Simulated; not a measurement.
Geometry relaxation, with input and output: LaOsN3 (part 1 of 2)

LaOsN3 (P2₁/m, 10 atoms in the cell), computed with DFT r2SCAN, scalar-relativistic, plane waves, PAW, no spin polarisation.

The structure derives from a Materials Project entry. Figures and captions count atoms from 1; the log counts them from 0 in places.

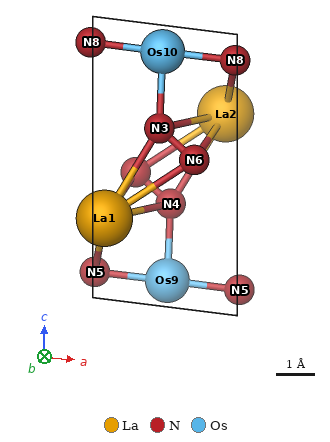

Figure 1. The structure as given in the input (ball-and-stick view of the cell of the calculation, along the b axis; atoms are numbered from 1 in the order of the input). An atom can appear more than once, as a periodic image.

## Key numbers

```json
{"quantity": "outcome", "value": "converged"}
{"quantity": "space group (tolerance 0.01 Å)", "value": "P2₁/m (11)"}
{"quantity": "electrons treated", "value": "84"}
{"quantity": "free energy", "value": "−37638.2378 eV"}
{"quantity": "Fermi energy", "value": "14.765 eV"}
{"quantity": "gap on the k-point mesh", "value": "none (metallic)"}
{"quantity": "pressure", "value": "0.02 GPa"}
{"quantity": "final volume", "value": "132.17 Å³"}
{"quantity": "largest force (length of the vector) at the end", "value": "0.045 eV/Å"}
{"quantity": "final cell", "value": "a = 3.812 Å, b = 4.742 Å, c = 7.371 Å, α = 90.00°, β = 97.29°, γ = 90.00°"}
{"quantity": "hardware", "value": "8 threads of Arm Neoverse V1, 24 GiB of memory available, shared host"}
{"quantity": "wall time", "value": "51 s (CPU time 6.6 min)"}
{"quantity": "peak memory", "value": "1.2 GiB"}
```

## Notes

Spin–orbit coupling is left out, which matters for Os.

## Input
```yaml
crystal:
  lattice:
    - [3.849731, 0.0, 0.0]
    - [0.0, 4.78255595, 0.0]
    - [-0.92069579, 0.0, 7.37589955]
  atoms:
    - { symbol: La, position: [0.080526, 0.25, 0.287207] }
    - { symbol: La, position: [0.919474, 0.75, 0.712793] }
    - { symbol: "N", position: [0.461375, 0.25, 0.631605] }
    - { symbol: "N", position: [0.538625, 0.75, 0.368395] }
    - { symbol: "N", position: [0.014569, 0.75, 0.092785] }
    - { symbol: "N", position: [0.702673, 0.25, 0.534752] }
    - { symbol: "N", position: [0.297327, 0.75, 0.465248] }
    - { symbol: "N", position: [0.985431, 0.25, 0.907215] }
    - { symbol: Os, position: [0.516321, 0.75, 0.094029] }
    - { symbol: Os, position: [0.483679, 0.25, 0.905971] }
basis:
  ecutwfc: 500
kpoints:
  mp_grid: { grid: [6, 4, 4] }
hamiltonian:
  xc: r2scan
scf:
  occupations: { method: gaussian, width: 0.1 }
output:
  forces: true
  stress: true
  eigenvalues: true
relax:
  adjacent_minimum: "off"
  f_tol: 0.05
  max_steps: 80
  cell: { stress_tol: 0.5 }
```

Run as:
```bash
dft run input.yaml --threads 8 --pin off --max-ram 14336MiB --backend cpu --events-out ev --progress --plain --runs-dir out
```

## What the program printed
```
Engine: dft, aarch64-unknown-linux-gnu
Pseudopotentials: kind: paw
Pseudopotential: La, paw, valence charge 11, recommended cutoff 500 eV (meta_gga), La.paw
Pseudopotential: N, paw, valence charge 5, recommended cutoff 500 eV (meta_gga), N.paw
Pseudopotential: Os, paw, valence charge 16, recommended cutoff 500 eV (meta_gga), Os.paw
Functional definition: r2SCAN
  parameter k0 = 0.174
  parameter k1 = 0.065
  parameter a1 = 4.9479
  exchange = r2scan_x(k0 = k0, k1 = k1, a1 = a1)
  correlation = r2scan_c
Crystal: 10 atoms, lattice volume = 135.802 Å³
Basis set: ecut = 500 eV, 3441 PW (Γ), exchange–correlation on 120×144×240 points (64 copies of the dense FFT grid, shifted against one another)
Bands: 52, of which v1, the nominal top of the filled ones, is band 42 counted from 1 (41 counted from 0)
Symmetry: 4 space group operations
Space group: P21/m (ITA 11), of the structure as read, at distance tolerance 5.1e-5 Å
k-points: 42 of 96
Non-local potential: La, projectors of the file, l = 0: 3, l = 1: 2, l = 2: 2, l = 3: 3
Non-local potential: N, projectors of the file, l = 0: 2, l = 1: 2, l = 2: 1
Non-local potential: Os, projectors of the file, l = 0: 3, l = 1: 2, l = 2: 2, l = 3: 1
PAW form: soft (Blöchl's): semilocal exchange-correlation on the pseudo side does not see the compensation charge
PAW frozen core: La, regenerated for the run's functional (the file was generated under x = pbe(κ = 0.804, μ = 0.2195149727645171), c = pbe(β = 0.06672455060314922))
PAW frozen core: N, regenerated for the run's functional (the file was generated under x = pbe(κ = 0.804, μ = 0.2195149727645171), c = pbe(β = 0.06672455060314922))
PAW frozen core: Os, regenerated for the run's functional (the file was generated under x = pbe(κ = 0.804, μ = 0.2195149727645171), c = pbe(β = 0.06672455060314922))
PAW one-centre angular grid: La, 974 points (default); XC on 160 Gauss nodes
PAW one-centre angular grid: N, 302 points (default); XC on 160 Gauss nodes
PAW one-centre angular grid: Os, 590 points (default); XC on 160 Gauss nodes
Initial density: superposition of atomic densities (neutral atoms: chi_scale 0, normalization atom), corrected by the library's trained network
Initial wavefunctions: pseudopotential atomic-orbital guess
Functional: x = r2scan, c = r2scan; τ floored in thin density (d = 2e-4 eV/Å³)
SCF iter   1: F=—  HF=-37638.039662 eV  |F-HF|=—  |Δ(HF+E_count)|=         —  Δρ=1.68e-2  dr2=5.19e-1  dr2_τ=6.60e-1  ethr=1.77e-3  ⟨swp⟩=6.5  Hψ=8816  notcnv=0  defer=6
preconditioner: auto → Kerker (q_TF=auto, 2.518 Å⁻¹)  [metal: Δε(μ)=0.035 eV  Ē_g=11.312 eV  σ=0.100 eV  W_gap=0.19  n_scr=36 (ndim 8)  ℏωp=25.5 eV  f_vac=0.000  D(μ)=3.81/eV (n_scr^D=30)]
SCF iter   2: F=—  HF=-37638.178649 eV  |F-HF|=—  |Δ(HF+E_count)|=   1.39e-1  Δρ=8.43e-3  dr2=1.12e-1  dr2_τ=2.97e-2  ethr=6.18e-4  ⟨swp⟩=3.4  Hψ=4017  notcnv=0  defer=173
SCF iter   3: F=—  HF=-37638.165232 eV  |F-HF|=—  |Δ(HF+E_count)|=   1.34e-2  Δρ=4.47e-3  dr2=3.13e-2  dr2_τ=3.82e-3  ethr=1.34e-4  ⟨swp⟩=2.8  Hψ=3579  notcnv=0  defer=173
SCF iter   4: F=—  HF=-37638.161837 eV  |F-HF|=—  |Δ(HF+E_count)|=   3.40e-3  Δρ=1.20e-3  dr2=2.39e-3  dr2_τ=2.74e-4  ethr=3.73e-5  ⟨swp⟩=2.7  Hψ=3504  notcnv=0  defer=173
SCF iter   5: F=—  HF=-37638.161970 eV  |F-HF|=—  |Δ(HF+E_count)|=   1.34e-4  Δρ=6.21e-4  dr2=6.18e-4  dr2_τ=9.53e-5  ethr=2.84e-6  ⟨swp⟩=2.5  Hψ=3410  notcnv=0  defer=178
SCF iter   6: F=—  HF=-37638.161975 eV  |F-HF|=—  |Δ(HF+E_count)|=   4.91e-6  Δρ=1.75e-4  dr2=5.89e-5  dr2_τ=2.92e-6  ethr=7.35e-7  ⟨swp⟩=2.0  Hψ=3037  notcnv=0  defer=178
SCF iter   7: F=—  HF=-37638.161975 eV  |F-HF|=—  |Δ(HF+E_count)|=   6.61e-7  Δρ=7.70e-5  dr2=8.48e-6  dr2_τ=1.43e-6  ethr=7.01e-8  ⟨swp⟩=2.0  Hψ=3510  notcnv=0  defer=178
SCF iter   8: F=—  HF=-37638.161974 eV  |F-HF|=—  |Δ(HF+E_count)|=   5.30e-7  Δρ=2.57e-5  dr2=1.59e-6  dr2_τ=9.63e-8  ethr=1.01e-8  ⟨swp⟩=2.0  Hψ=3356  notcnv=0  defer=178
SCF iter   9: F=—  HF=-37638.161974 eV  |F-HF|=—  |Δ(HF+E_count)|=   7.65e-8  Δρ=1.31e-5  dr2=3.83e-7  dr2_τ=2.80e-8  ethr=1.89e-9  ⟨swp⟩=2.0  Hψ=3356  notcnv=0  defer=178
SCF iter  10: F=-37638.161974 eV  HF=-37638.161974 eV  |F-HF|=1.43e-8  |Δ(HF+E_count)|=   1.06e-8  Δρ=3.15e-6  dr2=3.07e-8  dr2_τ=2.77e-9  ethr=1.19e-10  ⟨swp⟩=17.0  Hψ=11466  notcnv=0
SCF 1 converged in 10 iterations: F = -37638.161974 eV  dr2 = 3.07e-8
  greatest PAW one-centre occupation: 1.000 electrons in one spin orbital (limit 2), on the Os atom at site 9 (counted from 0), in its partial waves of l = 0
relax step   1: F+E_penalty+E_count = -37638.16197420 eV  Δ(F+E_penalty+E_count) = +0.000e0 eV  max|allowed force component| = 7.157e-1 eV/Å  Δτ_max = 0.0000 Å  P = -5.338 GPa  Ω = 135.802 Å³  (10 SCF iters, dr2 threshold 1.00e-7 eV, accepted)
Crystal: 10 atoms, lattice volume = 126.547 Å³
Basis set: ecut = 500 eV, 3201 PW (Γ), exchange–correlation on 120×144×240 points (64 copies of the dense FFT grid, shifted against one another)
Initial density: handed on by an earlier stage of this run
Initial wavefunctions: those handed on with the density
iter 1 solved again at ethr=1.60e-3 eV; its pass at ethr=3.10e-3 eV (dr2=1.35e0 eV) is discarded
SCF iter   1: F=—  HF=-37637.506759 eV  |F-HF|=—  |Δ(HF+E_count)|=         —  Δρ=2.01e-2  dr2=1.36e0  dr2_τ=2.26e0  ethr=1.60e-3  ⟨swp⟩=1.3  Hψ=12029  notcnv=0  defer=1
preconditioner: auto → Kerker (q_TF=auto, 2.548 Å⁻¹)  [metal: Δε(μ)=0.015 eV  Ē_g=11.454 eV  σ=0.100 eV  W_gap=0.09  n_scr=34 (ndim 8)  ℏωp=26.4 eV  f_vac=0.000  D(μ)=3.91/eV (n_scr^D=30)]
SCF iter   2: F=—  HF=-37638.048640 eV  |F-HF|=—  |Δ(HF+E_count)|=   5.42e-1  Δρ=8.68e-3  dr2=6.84e-2  dr2_τ=5.59e-2  ethr=1.60e-3  ⟨swp⟩=4.2  Hψ=3700  notcnv=0  defer=1
SCF iter   3: F=—  HF=-37638.049689 eV  |F-HF|=—  |Δ(HF+E_count)|=   1.05e-3  Δρ=4.75e-3  dr2=3.68e-2  dr2_τ=1.65e-3  ethr=8.14e-5  ⟨swp⟩=2.3  Hψ=3580  notcnv=0  defer=2
SCF iter   4: F=—  HF=-37638.048063 eV  |F-HF|=—  |Δ(HF+E_count)|=   1.63e-3  Δρ=1.39e-3  dr2=4.88e-3  dr2_τ=7.58e-4  ethr=4.38e-5  ⟨swp⟩=2.6  Hψ=3278  notcnv=0  defer=2
SCF iter   5: F=—  HF=-37638.047675 eV  |F-HF|=—  |Δ(HF+E_count)|=   3.88e-4  Δρ=7.22e-4  dr2=7.23e-4  dr2_τ=4.67e-5  ethr=5.81e-6  ⟨swp⟩=2.0  Hψ=2899  notcnv=0  defer=2
SCF iter   6: F=—  HF=-37638.047767 eV  |F-HF|=—  |Δ(HF+E_count)|=   9.23e-5  Δρ=1.83e-4  dr2=6.27e-5  dr2_τ=9.78e-6  ethr=8.60e-7  ⟨swp⟩=2.0  Hψ=3375  notcnv=0  defer=2
SCF iter   7: F=—  HF=-37638.047768 eV  |F-HF|=—  |Δ(HF+E_count)|=   9.84e-7  Δρ=5.63e-5  dr2=3.66e-6  dr2_τ=5.69e-7  ethr=7.46e-8  ⟨swp⟩=2.3  Hψ=3117  notcnv=0  defer=2
SCF iter   8: F=-37638.047770 eV  HF=-37638.047770 eV  |F-HF|=1.38e-7  |Δ(HF+E_count)|=   1.70e-6  Δρ=1.63e-5  dr2=5.26e-7  dr2_τ=3.05e-8  ethr=1.19e-9  ⟨swp⟩=15.0  Hψ=12080  notcnv=0
SCF 2 converged in 8 iterations: F = -37638.047770 eV  dr2 = 5.26e-7
relax step   2: F+E_penalty+E_count = -37638.04776999 eV  Δ(F+E_penalty+E_count) = +1.142e-1 eV  max|allowed force component| = 6.758e-1 eV/Å  Δτ_max = 0.0764 Å  P = +7.633 GPa  Ω = 126.547 Å³  energy of the carried Pulay correction = +4.468e-3 eV  (8 SCF iters, dr2 threshold 1.00e-6 eV, rejected (line search))
Crystal: 10 atoms, lattice volume = 132.630 Å³
Basis set: ecut = 500 eV, 3343 PW (Γ), exchange–correlation on 120×144×240 points (64 copies of the dense FFT grid, shifted against one another)
iter 1 solved again at ethr=1.46e-4 eV; its pass at ethr=3.10e-3 eV (dr2=1.22e-1 eV) is discarded
SCF iter   1: F=—  HF=-37637.692629 eV  |F-HF|=—  |Δ(HF+E_count)|=         —  Δρ=8.84e-3  dr2=1.24e-1  dr2_τ=1.02e0  ethr=1.46e-4  ⟨swp⟩=1.2  Hψ=11769  notcnv=0
preconditioner: auto → Kerker (q_TF=auto, 2.528 Å⁻¹)  [metal: Δε(μ)=0.040 eV  Ē_g=11.215 eV  σ=0.100 eV  W_gap=0.22  n_scr=34 (ndim 8)  ℏωp=25.8 eV  f_vac=0.000  D(μ)=3.72/eV (n_scr^D=30)]
SCF iter   2: F=—  HF=-37638.231364 eV  |F-HF|=—  |Δ(HF+E_count)|=   5.39e-1  Δρ=4.18e-3  dr2=1.66e-2  dr2_τ=5.75e-3  ethr=1.46e-4  ⟨swp⟩=2.5  Hψ=4356  notcnv=0
SCF iter   3: F=—  HF=-37638.232211 eV  |F-HF|=—  |Δ(HF+E_count)|=   8.47e-4  Δρ=2.01e-3  dr2=5.08e-3  dr2_τ=4.39e-4  ethr=1.97e-5  ⟨swp⟩=2.0  Hψ=3329  notcnv=0
SCF iter   4: F=—  HF=-37638.232446 eV  |F-HF|=—  |Δ(HF+E_count)|=   2.35e-4  Δρ=5.08e-4  dr2=5.10e-4  dr2_τ=6.40e-5  ethr=6.05e-6  ⟨swp⟩=2.7  Hψ=3710  notcnv=0
SCF iter   5: F=—  HF=-37638.232456 eV  |F-HF|=—  |Δ(HF+E_count)|=   1.03e-5  Δρ=2.81e-4  dr2=1.11e-4  dr2_τ=1.02e-5  ethr=6.07e-7  ⟨swp⟩=2.0  Hψ=3480  notcnv=0
SCF iter   6: F=—  HF=-37638.232466 eV  |F-HF|=—  |Δ(HF+E_count)|=   1.02e-5  Δρ=7.94e-5  dr2=1.12e-5  dr2_τ=1.92e-6  ethr=1.33e-7  ⟨swp⟩=2.0  Hψ=3531  notcnv=0
SCF iter   7: F=—  HF=-37638.232469 eV  |F-HF|=—  |Δ(HF+E_count)|=   3.10e-6  Δρ=3.38e-5  dr2=2.84e-6  dr2_τ=1.78e-7  ethr=1.33e-8  ⟨swp⟩=2.0  Hψ=3017  notcnv=0
SCF iter   8: F=—  HF=-37638.232460 eV  |F-HF|=—  |Δ(HF+E_count)|=   9.28e-6  Δρ=1.55e-5  dr2=3.17e-7  dr2_τ=5.76e-8  ethr=3.38e-9  ⟨swp⟩=2.0  Hψ=3435  notcnv=0
SCF iter   9: F=—  HF=-37638.232460 eV  |F-HF|=—  |Δ(HF+E_count)|=   1.77e-8  Δρ=5.02e-6  dr2=6.05e-8  dr2_τ=4.55e-9  ethr=3.78e-10  ⟨swp⟩=2.0  Hψ=3531  notcnv=0
SCF iter  10: F=-37638.232460 eV  HF=-37638.232460 eV  |F-HF|=3.57e-9  |Δ(HF+E_count)|=   2.01e-9  Δρ=1.12e-6  dr2=5.23e-9  dr2_τ=1.55e-10  ethr=1.19e-11  ⟨swp⟩=10.1  Hψ=11582  notcnv=0
SCF 3 converged in 10 iterations: F = -37638.232460 eV  dr2 = 5.23e-9
relax step   3: F+E_penalty+E_count = -37638.23246010 eV  Δ(F+E_penalty+E_count) = -7.049e-2 eV  max|allowed force component| = 1.264e-1 eV/Å  Δτ_max = 0.0373 Å  P = -1.115 GPa  Ω = 132.630 Å³  energy of the carried Pulay correction = +1.497e-3 eV  (10 SCF iters, accepted)
Crystal: 10 atoms, lattice volume = 132.402 Å³
Basis set: ecut = 500 eV, 3331 PW (Γ), exchange–correlation on 120×144×240 points (64 copies of the dense FFT grid, shifted against one another)
iter 1 solved again at ethr=1.67e-5 eV; its pass at ethr=3.10e-3 eV (dr2=1.41e-2 eV) is discarded
SCF iter   1: F=—  HF=-37638.223363 eV  |F-HF|=—  |Δ(HF+E_count)|=         —  Δρ=3.39e-3  dr2=1.42e-2  dr2_τ=4.28e-2  ethr=1.67e-5  ⟨swp⟩=2.0  Hψ=10874  notcnv=0
preconditioner: auto → Kerker (q_TF=auto, 2.529 Å⁻¹)  [metal: Δε(μ)=0.061 eV  Ē_g=11.251 eV  σ=0.100 eV  W_gap=0.32  n_scr=34 (ndim 8)  ℏωp=25.8 eV  f_vac=0.000  D(μ)=3.47/eV (n_scr^D=24)]
SCF iter   2: F=—  HF=-37638.234709 eV  |F-HF|=—  |Δ(HF+E_count)|=   1.13e-2  Δρ=1.77e-3  dr2=1.89e-3  dr2_τ=3.07e-4  ethr=1.67e-5  ⟨swp⟩=2.2  Hψ=3120  notcnv=0
SCF iter   3: F=—  HF=-37638.234798 eV  |F-HF|=—  |Δ(HF+E_count)|=   8.83e-5  Δρ=6.60e-4  dr2=8.10e-4  dr2_τ=8.64e-5  ethr=2.25e-6  ⟨swp⟩=1.9  Hψ=3089  notcnv=0
SCF iter   4: F=—  HF=-37638.234754 eV  |F-HF|=—  |Δ(HF+E_count)|=   4.35e-5  Δρ=1.92e-4  dr2=7.62e-5  dr2_τ=1.03e-5  ethr=9.65e-7  ⟨swp⟩=2.2  Hψ=3352  notcnv=0
SCF iter   5: F=—  HF=-37638.234751 eV  |F-HF|=—  |Δ(HF+E_count)|=   2.93e-6  Δρ=1.15e-4  dr2=3.06e-5  dr2_τ=1.82e-6  ethr=9.07e-8  ⟨swp⟩=2.2  Hψ=3336  notcnv=0
SCF iter   6: F=—  HF=-37638.234752 eV  |F-HF|=—  |Δ(HF+E_count)|=   7.66e-7  Δρ=2.40e-5  dr2=1.25e-6  dr2_τ=1.18e-7  ethr=3.64e-8  ⟨swp⟩=2.2  Hψ=3343  notcnv=0
SCF iter   7: F=-37638.234752 eV  HF=-37638.234752 eV  |F-HF|=1.76e-9  |Δ(HF+E_count)|=   1.39e-7  Δρ=7.30e-6  dr2=8.15e-8  dr2_τ=3.84e-9  ethr=1.19e-9  ⟨swp⟩=10.7  Hψ=10418  notcnv=0
SCF 4 converged in 7 iterations: F = -37638.234752 eV  dr2 = 8.15e-8
relax step   4: F+E_penalty+E_count = -37638.23475209 eV  Δ(F+E_penalty+E_count) = -2.292e-3 eV  max|allowed force component| = 1.578e-1 eV/Å  Δτ_max = 0.0178 Å  P = -0.412 GPa  Ω = 132.402 Å³  energy of the carried Pulay correction = +1.606e-3 eV  (7 SCF iters, dr2 threshold 1.00e-6 eV, accepted)
Crystal: 10 atoms, lattice volume = 132.010 Å³
Basis set: ecut = 500 eV, 3315 PW (Γ), exchange–correlation on 120×144×240 points (64 copies of the dense FFT grid, shifted against one another)
iter 1 solved again at ethr=1.38e-5 eV; its pass at ethr=3.10e-3 eV (dr2=1.16e-2 eV) is discarded
SCF iter   1: F=—  HF=-37638.210998 eV  |F-HF|=—  |Δ(HF+E_count)|=         —  Δρ=3.51e-3  dr2=1.16e-2  dr2_τ=5.01e-2  ethr=1.38e-5  ⟨swp⟩=1.9  Hψ=11656  notcnv=0
preconditioner: auto → Kerker (q_TF=auto, 2.530 Å⁻¹)  [metal: Δε(μ)=0.021 eV  Ē_g=11.270 eV  σ=0.100 eV  W_gap=0.12  n_scr=36 (ndim 8)  ℏωp=25.9 eV  f_vac=0.000  D(μ)=3.48/eV (n_scr^D=24)]
SCF iter   2: F=—  HF=-37638.236775 eV  |F-HF|=—  |Δ(HF+E_count)|=   2.58e-2  Δρ=1.90e-3  dr2=2.42e-3  dr2_τ=3.17e-4  ethr=1.38e-5  ⟨swp⟩=2.0  Hψ=3613  notcnv=0
SCF iter   3: F=—  HF=-37638.236820 eV  |F-HF|=—  |Δ(HF+E_count)|=   4.50e-5  Δρ=7.61e-4  dr2=1.11e-3  dr2_τ=1.29e-4  ethr=2.88e-6  ⟨swp⟩=2.4  Hψ=3542  notcnv=0
SCF iter   4: F=—  HF=-37638.236757 eV  |F-HF|=—  |Δ(HF+E_count)|=   6.31e-5  Δρ=2.39e-4  dr2=1.05e-4  dr2_τ=1.51e-5  ethr=1.32e-6  ⟨swp⟩=2.8  Hψ=3455  notcnv=0
SCF iter   5: F=—  HF=-37638.236742 eV  |F-HF|=—  |Δ(HF+E_count)|=   1.55e-5  Δρ=1.44e-4  dr2=2.91e-5  dr2_τ=2.45e-6  ethr=1.25e-7  ⟨swp⟩=2.0  Hψ=3376  notcnv=0
SCF iter   6: F=—  HF=-37638.236747 eV  |F-HF|=—  |Δ(HF+E_count)|=   5.29e-6  Δρ=4.95e-5  dr2=3.40e-6  dr2_τ=7.16e-7  ethr=3.46e-8  ⟨swp⟩=2.0  Hψ=3529  notcnv=0
SCF iter   7: F=-37638.236747 eV  HF=-37638.236747 eV  |F-HF|=5.23e-8  |Δ(HF+E_count)|=   3.07e-7  Δρ=1.61e-5  dr2=2.79e-7  dr2_τ=6.00e-8  ethr=1.19e-9  ⟨swp⟩=11.3  Hψ=10802  notcnv=0
SCF 5 converged in 7 iterations: F = -37638.236747 eV  dr2 = 2.79e-7
relax step   5: F+E_penalty+E_count = -37638.23674730 eV  Δ(F+E_penalty+E_count) = -1.995e-3 eV  max|allowed force component| = 8.738e-2 eV/Å  Δτ_max = 0.0262 Å  P = +0.192 GPa  Ω = 132.010 Å³  energy of the carried Pulay correction = +1.793e-3 eV  (7 SCF iters, dr2 threshold 1.00e-6 eV, accepted)
Crystal: 10 atoms, lattice volume = 132.165 Å³
iter 1 solved again at ethr=9.59e-6 eV; its pass at ethr=3.10e-3 eV (dr2=8.06e-3 eV) is discarded
SCF iter   1: F=—  HF=-37638.229878 eV  |F-HF|=—  |Δ(HF+E_count)|=         —  Δρ=1.89e-3  dr2=7.83e-3  dr2_τ=2.35e-2  ethr=9.59e-6  ⟨swp⟩=2.2  Hψ=11284  notcnv=0
preconditioner: auto → Kerker (q_TF=auto, 2.530 Å⁻¹)  [metal: Δε(μ)=0.068 eV  Ē_g=11.263 eV  σ=0.100 eV  W_gap=0.35  n_scr=34 (ndim 8)  ℏωp=25.8 eV  f_vac=0.000  D(μ)=3.48/eV (n_scr^D=24)]
SCF iter   2: F=—  HF=-37638.239509 eV  |F-HF|=—  |Δ(HF+E_count)|=   9.63e-3  Δρ=9.71e-4  dr2=9.28e-4  dr2_τ=1.62e-4  ethr=9.33e-6  ⟨swp⟩=2.0  Hψ=3352  notcnv=0
SCF iter   3: F=—  HF=-37638.239517 eV  |F-HF|=—  |Δ(HF+E_count)|=   8.80e-6  Δρ=4.45e-4  dr2=4.76e-4  dr2_τ=4.14e-5  ethr=1.10e-6  ⟨swp⟩=2.0  Hψ=3867  notcnv=0
SCF iter   4: F=—  HF=-37638.239494 eV  |F-HF|=—  |Δ(HF+E_count)|=   2.33e-5  Δρ=1.58e-4  dr2=5.18e-5  dr2_τ=1.13e-5  ethr=5.67e-7  ⟨swp⟩=2.5  Hψ=3361  notcnv=0
SCF iter   5: F=—  HF=-37638.239490 eV  |F-HF|=—  |Δ(HF+E_count)|=   4.26e-6  Δρ=8.98e-5  dr2=1.21e-5  dr2_τ=6.45e-7  ethr=6.17e-8  ⟨swp⟩=2.0  Hψ=3041  notcnv=0
SCF iter   6: F=—  HF=-37638.239492 eV  |F-HF|=—  |Δ(HF+E_count)|=   2.00e-6  Δρ=2.46e-5  dr2=1.00e-6  dr2_τ=1.95e-7  ethr=1.44e-8  ⟨swp⟩=2.0  Hψ=3517  notcnv=0
SCF iter   7: F=-37638.239492 eV  HF=-37638.239492 eV  |F-HF|=6.45e-9  |Δ(HF+E_count)|=   1.05e-7  Δρ=6.93e-6  dr2=5.69e-8  dr2_τ=7.15e-9  ethr=1.19e-9  ⟨swp⟩=10.2  Hψ=10302  notcnv=0
SCF 6 converged in 7 iterations: F = -37638.239492 eV  dr2 = 5.69e-8
```
